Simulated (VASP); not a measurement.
# The band structure of La₃In, by element

La₃In, cubic, space group Pm3̄m (No. 221); a = 5.218 Å. An LDA calculation by VASP (6 × 6 × 6 k-points). The size of the dots shows how much of each state lies on each element, as shares of the weight projected on atoms.

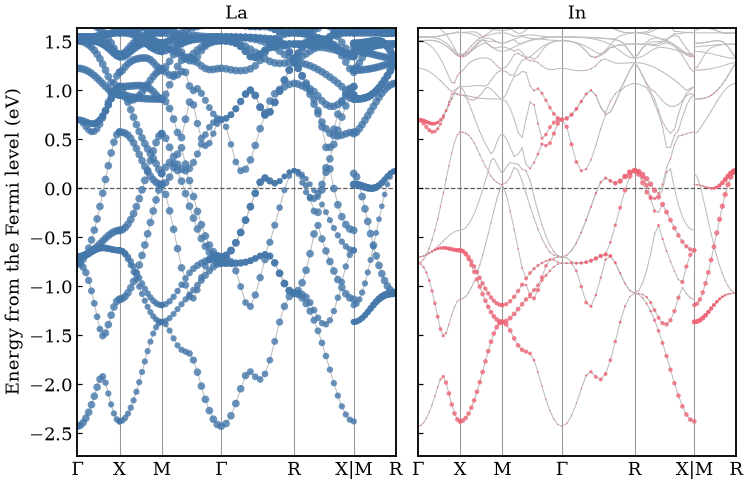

Within 0.3 eV of the Fermi level the states on these lines have 83 % of their weight on La and 17 % on In. Spin–orbit coupling is left out; with In in the crystal it would split and shift some of these bands, gaps included.

The run (VASP, SCF and bands, LDA, La3In, 4 atoms, k-mesh 6×6×6, cutoff 400 eV) took 76 s on 4 MPI ranks of Intel Xeon Platinum 8488C (Sapphire Rapids), shared host.
